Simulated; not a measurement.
# Cl on Pt (111)

This session takes Pt and sets out to compare the adsorption sites of Cl.

Program: an electronic-structure code. Level of theory: DFT LDA, scalar-relativistic, plane waves, PAW. These are calculated values, not measurements.

2 further runs of the same task are left out: 2 set aside as unsound or not needed.

## 1. Starting point

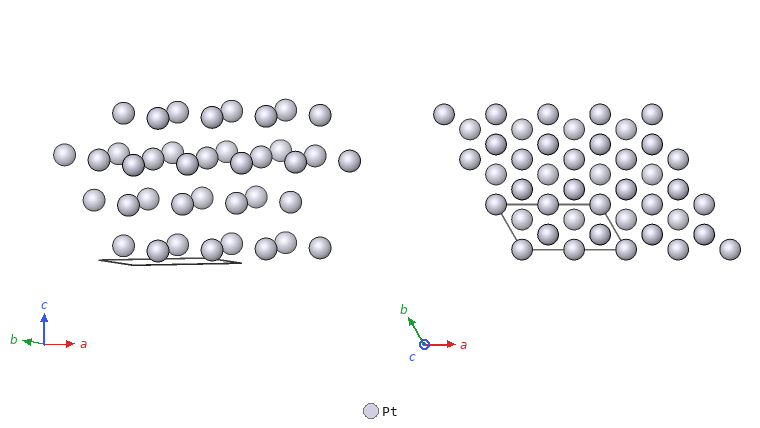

Start, viewed from the side (left, normal up) and from above (right); platinum light grey; 2×3 surface cells (two deep in side views), with atoms on the cell's edges repeated; the outline under the slab is one cell, and the vacuum is left out.

As a file:

```cif
data_structure
_symmetry_space_group_name_H-M 'P-3m1'
_symmetry_Int_Tables_number 164
_cell_length_a 2.7532
_cell_length_b 2.7532
_cell_length_c 23.7439
_cell_angle_alpha 90.000
_cell_angle_beta 90.000
_cell_angle_gamma 120.000
_cell_volume 155.87
loop_
_atom_site_label
_atom_site_type_symbol
_atom_site_symmetry_multiplicity
_atom_site_Wyckoff_symbol
_atom_site_fract_x
_atom_site_fract_y
_atom_site_fract_z
_atom_site_occupancy
Pt1 Pt 2 c 0.00000 0.00000 0.85841 1
Pt2 Pt 2 d 0.66667 0.33333 0.95309 1
```

Miller indices refer to the conventional cell of the relaxed bulk, Fm-3m (No. 225): a = 3.894 Å, b = 3.894 Å, c = 3.894 Å, α = 90.00°, β = 90.00°, γ = 90.00°.

It is a (111) slab, 6.7 Å thick as cut, with 17 Å of vacuum, in a 2×1 surface cell; its outer planes are Pt (top) and Pt (bottom). An earlier relaxation, lower half held, gave -97956.7278 eV, work function 6.05 eV.

## 2. Cl at the top (Pt) site

File input.yaml:

```yaml
crystal:
  lattice:
    - [5.5063844044, 0.0, 0.0]
    - [-1.3765961011, 2.3843343886, 0.0]
    - [0.0, 0.0, 25.7439160592]
  atoms:
    - { symbol: Pt, position: [0.3333333333, 0.3333333333, 0.3301750977] }
    - { symbol: Pt, position: [0.8333333333, 0.3333333333, 0.3301750977] }
    - { symbol: Pt, position: [0.6666666667, 0.6666666667, 0.4174956131] }
    - { symbol: Pt, position: [0.1666666667, 0.6666666667, 0.4174956131] }
    - { symbol: Pt, position: [-3.49e-08, -3.49e-08, 0.5038792909] }
    - { symbol: Pt, position: [0.4999999651, -3.49e-08, 0.5038792909] }
    - { symbol: Pt, position: [0.3333330158, 0.3333330158, 0.5913563226] }
    - { symbol: Pt, position: [0.8333330158, 0.3333330158, 0.5913563226] }
    - { symbol: Cl, position: [0.3333330158, 0.3333330158, 0.6838053499] }
basis:
  ecutwfc: 420
kpoints:
  mp_grid: { grid: [6, 12, 1] }
hamiltonian:
  xc: lda
scf:
  occupations: { method: gaussian, width: 0.1 }
output:
  forces: true
  eigenvalues: true
relax:
  adjacent_minimum: "off"
  f_tol: 0.03
  max_steps: 70
  constraints: [{ sites: [0, 1, 2, 3] }]
efield:
  axis: 3
  dipole_correction: true
```

Started as:

```
$ dft run input.yaml --threads 2 --pin off --max-ram 5120MiB --backend cpu --events-out ev --progress --plain --runs-dir out
```

What it wrote:

```text
Warning: RAYON_NUM_THREADS=2 ignored (pool sized by the plan → 2); use --threads N
Engine: dft, x86_64-unknown-linux-gnu
Pseudopotentials: kind: paw
Pseudopotential: Pt, paw, valence charge 18, recommended cutoff 420 eV (normal), Pt.paw
Pseudopotential: Cl, paw, valence charge 7, recommended cutoff 420 eV (normal), Cl.paw
Functional definition: SPW92
  exchange = slater_x
  correlation = pw_c
Crystal: 9 atoms, lattice volume = 337.993 Å³
Basis set: ecut = 420 eV, 6609 PW (Γ)
Bands: 91, of which v1, the nominal top of the filled ones, is band 76 counted from 1 (75 counted from 0)
Symmetry: 2 space group operations
Space group: Pm (ITA 6), of the structure as read, at distance tolerance 7.0e-5 Å
k-points: 25 of 72 (time reversal used)
Non-local potential: Pt, projectors of the file, l = 0: 3, l = 1: 2, l = 2: 2, l = 3: 1
Non-local potential: Cl, projectors of the file, l = 0: 2, l = 1: 2, l = 2: 2
PAW form: soft (Blöchl's): semilocal exchange-correlation on the pseudo side does not see the compensation charge
PAW frozen core: Pt, regenerated for the run's functional, and the local potential with it (the file was generated under x = pbe(κ = 0.804, μ = 0.2195149727645171), c = pbe(β = 0.06672455060314922))
PAW frozen core: Cl, regenerated for the run's functional, and the local potential with it (the file was generated under x = pbe(κ = 0.804, μ = 0.2195149727645171), c = pbe(β = 0.06672455060314922))
PAW one-centre angular grid: Pt, 590 points (default); XC on 64 Gauss nodes
PAW one-centre angular grid: Cl, 110 points (default); XC on 64 Gauss nodes
Initial density: superposition of atomic densities (neutral atoms: chi_scale 0, normalization atom), corrected by the library's trained network
Initial wavefunctions: pseudopotential atomic-orbital guess
Functional: x = slater, c = lda
SCF iter   1: F=—  HF=-99001.729737 eV  |F-HF|=—  |Δ(HF+E_count)|=         —  Δρ=1.27e-2  dr2=9.59e0  ethr=1.77e-3  p=-0.078 e·Å  D=-4.20e-2 V/Å  ΔV_dip=1.08 eV  dr2_dipole=4.81e0  V_vac-E_F(+/−)=6.49/5.40 eV  ⟨swp⟩=7.7  Hψ=10166  notcnv=0  defer=75
efield: sawtooth ramp at fractional position 0.9570 (placed from the atoms, in the widest stretch of the axis that holds none; the zero of the levels goes with the place), width 0.1000; the density the first Hamiltonian is built on has a dipole p = -0.078 e·Å; the dipole correction subtracts the counter field D = -4.20e-2 V/Å, which shifts the + side's vacuum level by +1.08 eV against the − side's; the planar-averaged density in the ramp window peaks in size at 1.2e-5 e/Å³
preconditioner: auto → LDOS  [metal: Δε(μ)=0.003 eV  Ē_g=7.986 eV  σ=0.100 eV  W_gap=0.02  n_scr=62 (ndim 8)  ℏωp=18.8 eV  f_vac=0.550  D(μ)=13.65/eV (n_scr^D=112)  β→1.0]
SCF iter   2: F=—  HF=-99001.602457 eV  |F-HF|=—  |Δ(HF+E_count)|=   1.27e-1  Δρ=5.30e-3  dr2=1.97e-1  ethr=1.77e-3  p=-0.002 e·Å  D=-8.34e-4 V/Å  ΔV_dip=0.02 eV  dr2_dipole=2.16e-2  V_vac-E_F(+/−)=6.18/6.16 eV  ⟨swp⟩=1.6  Hψ=2659  notcnv=0  defer=145
SCF iter   3: F=—  HF=-99001.593848 eV  |F-HF|=—  |Δ(HF+E_count)|=   8.61e-3  Δρ=2.91e-3  dr2=7.14e-2  ethr=1.30e-4  p=-0.014 e·Å  D=-7.63e-3 V/Å  ΔV_dip=0.20 eV  dr2_dipole=1.58e-2  V_vac-E_F(+/−)=6.18/5.99 eV  ⟨swp⟩=2.4  Hψ=3610  notcnv=0  defer=182
SCF iter   4: F=—  HF=-99001.584397 eV  |F-HF|=—  |Δ(HF+E_count)|=   9.45e-3  Δρ=8.04e-4  dr2=5.95e-3  ethr=4.73e-5  p=-0.005 e·Å  D=-2.48e-3 V/Å  ΔV_dip=0.06 eV  dr2_dipole=6.10e-7  V_vac-E_F(+/−)=6.17/6.10 eV  ⟨swp⟩=2.0  Hψ=3109  notcnv=0  defer=182
SCF iter   5: F=—  HF=-99001.583639 eV  |F-HF|=—  |Δ(HF+E_count)|=   7.59e-4  Δρ=3.89e-4  dr2=1.65e-3  ethr=3.94e-6  p=-0.007 e·Å  D=-3.49e-3 V/Å  ΔV_dip=0.09 eV  dr2_dipole=2.72e-8  V_vac-E_F(+/−)=6.18/6.09 eV  ⟨swp⟩=2.8  Hψ=3839  notcnv=0  defer=162
SCF iter   6: F=—  HF=-99001.583551 eV  |F-HF|=—  |Δ(HF+E_count)|=   8.80e-5  Δρ=2.09e-4  dr2=4.66e-4  ethr=1.09e-6  p=-0.007 e·Å  D=-3.92e-3 V/Å  ΔV_dip=0.10 eV  dr2_dipole=1.94e-5  V_vac-E_F(+/−)=6.18/6.08 eV  ⟨swp⟩=2.1  Hψ=2843  notcnv=0  defer=154
SCF iter   7: F=—  HF=-99001.583546 eV  |F-HF|=—  |Δ(HF+E_count)|=   4.06e-6  Δρ=1.16e-4  dr2=1.15e-4  ethr=3.08e-7  p=-0.007 e·Å  D=-4.01e-3 V/Å  ΔV_dip=0.10 eV  dr2_dipole=2.35e-6  V_vac-E_F(+/−)=6.19/6.08 eV  ⟨swp⟩=1.1  Hψ=2097  notcnv=0  defer=154
SCF iter   8: F=—  HF=-99001.583550 eV  |F-HF|=—  |Δ(HF+E_count)|=   3.22e-6  Δρ=4.74e-5  dr2=2.93e-5  ethr=7.63e-8  p=-0.008 e·Å  D=-4.05e-3 V/Å  ΔV_dip=0.10 eV  dr2_dipole=2.07e-6  V_vac-E_F(+/−)=6.19/6.09 eV  ⟨swp⟩=1.7  Hψ=2371  notcnv=0  defer=150
SCF iter   9: F=-99001.583551 eV  HF=-99001.583552 eV  |F-HF|=9.80e-7  |Δ(HF+E_count)|=   2.14e-6  Δρ=1.24e-5  dr2=1.45e-6  ethr=1.49e-8  p=-0.008 e·Å  D=-4.09e-3 V/Å  ΔV_dip=0.11 eV  dr2_dipole=3.12e-7  V_vac-E_F(+/−)=6.19/6.08 eV  ⟨swp⟩=15.8  Hψ=10345  notcnv=0
SCF 1 converged in 9 iterations: F = -99001.583551 eV  dr2 = 1.45e-6
relax step   1: F+E_penalty+E_count = -99001.58355087 eV  Δ(F+E_penalty+E_count) = +0.000e0 eV  max|allowed force component| = 1.168e0 eV/Å  Δτ_max = 0.0000 Å  (9 SCF iters, dr2 threshold 2.25e-5 eV, accepted)
[... 12 lines left out ...]
relax step   2: F+E_penalty+E_count = -99001.65538335 eV  Δ(F+E_penalty+E_count) = -7.183e-2 eV  max|allowed force component| = 3.516e-1 eV/Å  Δτ_max = 0.0780 Å  (6 SCF iters, dr2 threshold 8.52e-5 eV, accepted)
[... 10 lines left out ...]
relax step   3: F+E_penalty+E_count = -99001.66026170 eV  Δ(F+E_penalty+E_count) = -4.878e-3 eV  max|allowed force component| = 2.322e-1 eV/Å  Δτ_max = 0.0786 Å  (7 SCF iters, dr2 threshold 7.73e-6 eV, accepted)
[... 10 lines left out ...]
relax step   4: F+E_penalty+E_count = -99001.66231065 eV  Δ(F+E_penalty+E_count) = -2.049e-3 eV  max|allowed force component| = 9.241e-2 eV/Å  Δτ_max = 0.0730 Å  (7 SCF iters, dr2 threshold 4.89e-6 eV, accepted)
[... 9 lines left out ...]
relax step   5: F+E_penalty+E_count = -99001.66375722 eV  Δ(F+E_penalty+E_count) = -1.447e-3 eV  max|allowed force component| = 2.949e-2 eV/Å  Δτ_max = 0.0345 Å  (6 SCF iters, dr2 threshold 1.35e-6 eV, accepted)
[... 8 lines left out ...]
relax step   6: F+E_penalty+E_count = -99001.66375814 eV  Δ(F+E_penalty+E_count) = -9.209e-7 eV  max|allowed force component| = 2.951e-2 eV/Å  Δτ_max = 0.0000 Å  (4 SCF iters, accepted)
SCF converged after 4 iterations
Free energy (F): -99001.663758 eV
Harris-Foulkes:  -99001.663758 eV  (|F-HF|=3.01e-8)
Internal energy: -99001.591474 eV  (E = F + TS)
E sigma→0 (E₀):  -99001.627616 eV
Entropy (-TS):   -0.072284 eV (-8.032 meV/atom)
Fermi energy:    4.970707 eV
Dipole field:    D = 0.003111 V/Å  (p = 0.005811 e·Å, saw-weighted, corrected)
Work function:   Φ+ = 5.9946 eV   Φ− = 6.0746 eV
Levels:          The Fermi level and band energies are counted from a zero that moves with the ramp; work functions are not
--- Per-component energies (eV) ---
  E_band       = -3682.293350
  E_kinetic    = 5265.693506
  E_local      = -281113.423778  (includes V_loc(G=0)·N_el)
  E_nonlocal   = 1686.725481
  E_hartree    = 137687.627847
  E_xc         = -2186.002077
  E_vxc        = -2539.381158  (∫ρ·V_xc dr)
  E_paw        = -74046.510533  (= ΣΔE_a)
  E_vpaw       = -2357.614995  (= ΣTr[D̂ρ^β])
  E_aug_tail   = 0.001428  (compensation charges beyond the density's cutoff)
  E_efield     = 0.000009  (sawtooth field / dipole correction)
  E_vefield    = 0.434360  (∫n·V_field dr)
  E_ewald      = 113700.395195
  E_core_change = 3.901447  (= ΣΔE_core)
  E_smearing   = -0.072284  (= −TS)
  E_closure    = -0.000000  (closes the sum)
  Σ components = -99001.663758   (vs F -99001.663758, Δ=0.00e0)
--- Forces (eV/Å), atoms counted from 1 ---
  atom   1  Pt    -0.01477672    -0.00853135    -0.06554815
  atom   2  Pt     0.03046821     0.01759083    -0.16405190
  atom   3  Pt    -0.00151248    -0.00087323     0.09841909
  atom   4  Pt     0.01646970     0.00950879     0.13140244
  atom   5  Pt    -0.02950690    -0.01703582    -0.01246183
  atom   6  Pt    -0.02012773    -0.01162075    -0.00749900
  atom   7  Pt     0.00052353     0.00030226     0.00915741
  atom   8  Pt     0.01917814     0.01107251    -0.00073488
  atom   9  Cl    -0.00070107    -0.00040476     0.01124384
  max |Σ_I F_I| component: 7.30e-5 eV/Å
--- Band table (eV; the first three rows and the last of 25) ---
  k-point 0: bands = ["-93.9343", "-93.7930", "-93.7722", "-93.7490", "-93.6393", "-93.2212", "-93.2190", "-93.1807", "-48.2314", "-48.1325", "-48.0912", "-48.0243", "-47.9916", "-47.8952", "-47.8611", "-47.8282", "-47.8185", "-47.7733", "-47.7342", "-47.7104", "-47.7083", "-47.6339", "-47.6136", "-47.5959", "-47.3687", "-47.3288", "-47.3192", "-47.2310", "-47.2277", "-47.1289", "-47.1091", "-47.0549", "-10.9618", "-5.0464", "-3.6829", "-2.6019", "-2.4075", "-2.2632", "-2.0787", "-1.6441", "-1.4073", "-1.1850", "-0.7704", "-0.4944", "0.4372", "0.8977", "0.9395", "1.0743", "1.0771", "1.1763", "1.1783", "1.2483", "1.3033", "1.5055", "1.5440", "1.6586", "1.7871", "1.7876", "2.1180", "2.3416", "2.4542", "2.9064", "3.1427", "3.3078", "3.3934", "3.5953", "3.7571", "4.1333", "4.2664", "4.2731", "4.6747", "4.7694", "4.9017", "4.9488", "5.0179", "5.0470", "5.2188", "5.3646", "5.5184", "5.6194", "5.7621", "7.0329", "7.4624", "7.8570", "8.1745", "10.6566", "10.7609", "11.0240", "11.1504", "11.4979", "11.5823"]
[... 3 lines left out ...]
--- Relaxed structure (6 steps of the walk, 6 accepted, 0 SCFs on fresh bases) ---
  F+E_penalty+E_count = -99001.66375814 eV   max|allowed force component| = 2.951e-2 eV/Å
  atoms:
    - { symbol: Pt, position: [0.3333333333, 0.3333333333, 0.3301750977] }
    - { symbol: Pt, position: [0.8333333332999999, 0.3333333332999999, 0.3301750977] }
    - { symbol: Pt, position: [0.6666666666999999, 0.6666666667, 0.4174956131] }
    - { symbol: Pt, position: [0.1666666667, 0.6666666667, 0.4174956131] }
    - { symbol: Pt, position: [0.0030689000907218283, 0.003068900090721829, 0.5035125574844137] }
    - { symbol: Pt, position: [0.49795412018618723, -0.0020458798138127923, 0.5047806444404681] }
    - { symbol: Pt, position: [0.34362686597695274, 0.34362686597695274, 0.5938296398555214] }
    - { symbol: Pt, position: [0.8418268520729658, 0.34182685207296587, 0.5892946513473635] }
    - { symbol: Cl, position: [0.32590516332595, 0.32590516332595004, 0.6814709960636003] }
```

Run time: 2.6 min. Hardware: 2 threads of Intel Xeon Platinum 8375C at 2.90GHz (Ice Lake), shared host; peak memory 0.99 GiB.

Step by step:

```csv
step,E - E(step 1) (eV/cell),largest force component (eV/Å)
1,0.0000,1.1679
2,-0.0718,0.3516
3,-0.0767,0.2322
4,-0.0788,0.0924
5,-0.0802,0.0295
6,-0.0802,0.0295
```

Step 1 is the start.

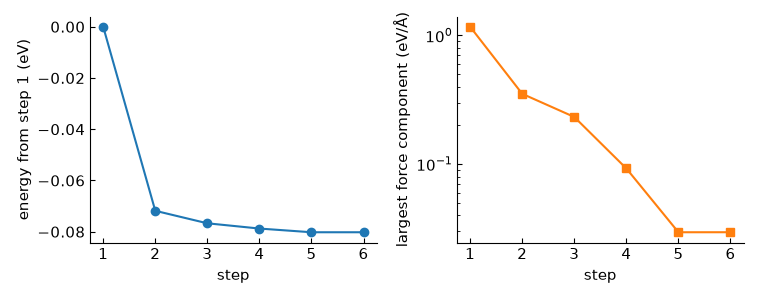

Energy and largest force along the relaxation.

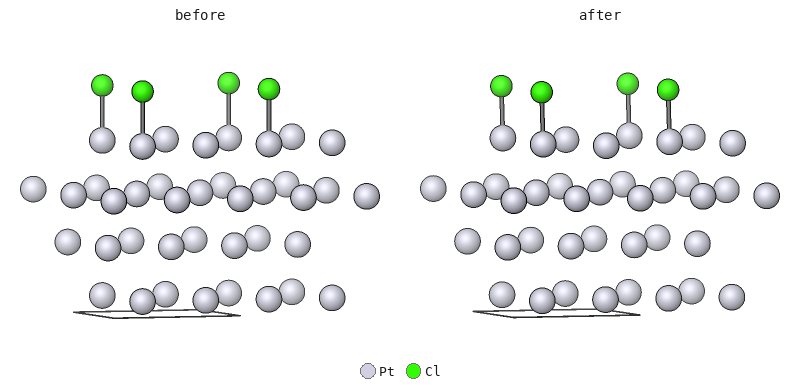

The structure before (left) and after (right) the relaxation, drawn at the same scale. The change is too small to see at this scale.

The cell repeats along c, and a dipole correction in the vacuum removes the field between the copies.

Atoms 1, 2, 3, 4, counted from 1, stay fixed.

Read from this run: work function 5.99 eV (top face), 6.07 eV (bottom face); dipole along +c 0.006 e·Å per cell.

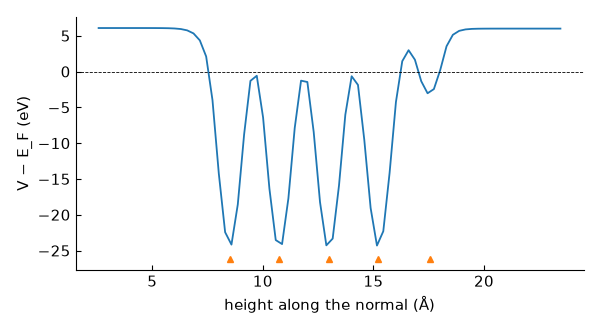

Plane-averaged electrostatic potential energy of an electron across the slab, counted from the Fermi level; triangles mark the atomic planes. The flat parts are the vacuum levels.

(Continued in part 2 of 4.)
